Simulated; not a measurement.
# Electron bands of MoSe₂

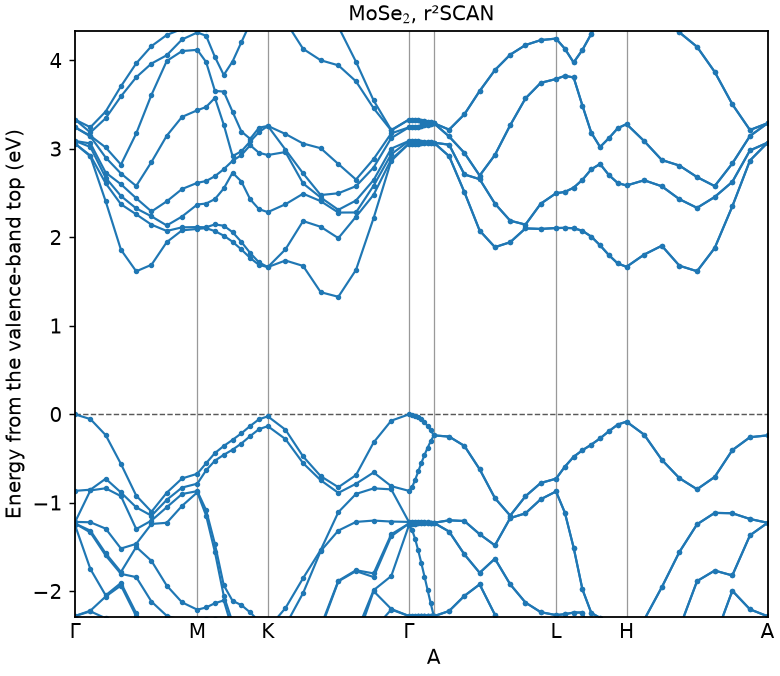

MoSe₂ in the hexagonal space group P6₃/mmc, with a = 3.254 Å and c = 13.786 Å. These bands were calculated with the r²SCAN functional (a plane-wave cutoff of 500 eV and 9 × 9 × 2 k-points). Dots are the computed points. Zero is the top of the valence band.

Along this path the valence-band top lies at Γ and the conduction-band bottom between K and Γ (about 50 % of the way from K). The gap between them is 1.33 eV and indirect; the smallest vertical gap is 1.69 eV, at K. Spin–orbit coupling isn't included.

| point | highest filled (eV) | lowest empty (eV) | difference (eV) |
| --- | --- | --- | --- |
| Γ | 0.00 | 3.06 | 3.06 |
| M | −0.67 | 2.10 | 2.77 |
| K | −0.02 | 1.67 | 1.69 |
| A | −0.24 | 3.07 | 3.31 |
| L | −0.73 | 2.11 | 2.83 |
| H | −0.08 | 1.67 | 1.75 |

Measured cost: 22 s on 4 threads of Intel Xeon at 2.50GHz (Skylake/Cascade Lake), shared host (SCF, dense-mesh levels and bands, from a saved state, r2SCAN, MoSe2, 6 atoms, k-mesh 9×9×2, cutoff 500 eV, dense mesh 12×12×4). The earlier runs whose files it reads are not counted.
